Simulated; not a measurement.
In doubt: masses and optical values from hybrid runs of this build are listed as unsure (in some of the runs), which bears on the screening that GW takes from such a start.

System: BN (P6_3/mmc).

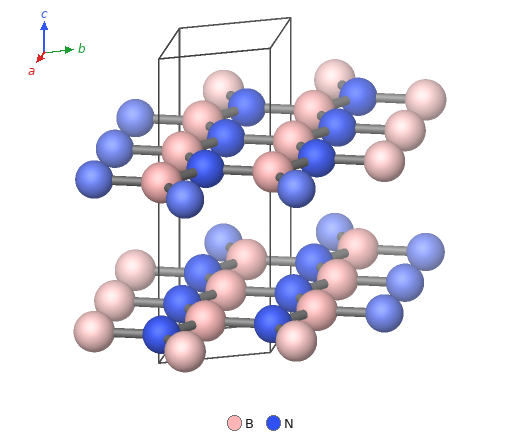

The structure (boron pink, nitrogen blue). 3×2×1 cells are drawn. Some periodic images of atoms are drawn too.

It takes space group P6_3/mmc (No. 194, hexagonal). Conventional cell: a = 2.504 Å, b = 2.504 Å, c = 6.661 Å, α = 90.00°, β = 90.00°, γ = 120.00°. B has 3 N at 1.45 Å nearest. Nearest to N lie 3 B at 1.45 Å. Farther neighbours and most contacts between anions are not listed.

```xyz
4
Lattice="2.5040 0.0000 0.0000 -1.2520 2.1685 0.0000 0.0000 0.0000 6.6612" Properties=species:S:1:pos:R:3 pbc="T T T"
B     0.0000    1.4457    1.6653
B     1.2520    0.7228    4.9959
N     0.0000    1.4457    4.9959
N     1.2520    0.7228    1.6653
```

The cell and positions come from the Crystallography Open Database and are kept as given unless a step says otherwise. PAW set soft_2, made with PBE.

Gaps computed with an electronic-structure code without a self-energy: HSE06 5.55 eV, r2SCAN 4.80 eV and PBE0 6.30 eV.

Question: Estimate the G0W0@HSE06 gap with 9×9×2 mesh, 107 empty bands, screening to 120 eV, default PAW files.

About 6.54 eV: on its mesh the run moves the gap from 5.74 eV by +0.80 eV. Among the scalar-relativistic levels given, PBE0 is nearest (−0.24 eV). Bands and cutoff are finite, so the gap is not at the basis limit. The miss can reach some tenths of an eV and take either sign; the mesh is an error of its own. The 9×9×2 mesh is coarse for this cell (its supercell is 13 Å along the shortest edge). The RPA ε∞ on it, from the HSE06 start, is 2.31 and 3.77; such meshes misread the long-range screening, most where the gap is narrow.

Measured cost of this study's runs, whether or not they are used above (BN, 4 atoms), all on 1 × NVIDIA H100 80GB HBM3 (shared by up to 6 runs) with 2 threads of AMD EPYC 7R13 (Zen 3), shared host:

| run | level | k-mesh | cutoff | empty bands | screening cutoff | frequencies | wall time |
| --- | --- | --- | --- | --- | --- | --- | --- |
| SCF and bands | HSE06 | 6×6×2 | 420 eV | – | – | – | 11 s |
| SCF and bands | r2SCAN | 12×12×4 | 500 eV | – | – | – | 6.2 s |
| G0W0 | HSE06 | 9×9×2 | 420 eV | 107 | 120 eV | contour deformation | 25 s |
| SCF and bands | PBE0 | 6×6×2 | 420 eV | – | – | – | 9.7 s |

[Paths, hosts, dates, memory and timing lines, banners, echoed tables and standing remarks are left out of the program output.]

[Logs are printed without paths, hosts, clocks, repeated set-up lines and the standing remarks that a program may print on its own settings, such as how far it seeks lower states.]

[Runs of the session that timed out or met a known fault of the program may be left out.]

[Cells called generated may have been cut or substituted from an entry of the Crystallography Open Database or the Materials Project.]

[Hosts, paths, dates, database ids (printed as entryN), source tags and the programs' standing remarks are cut or masked in the printed files.]
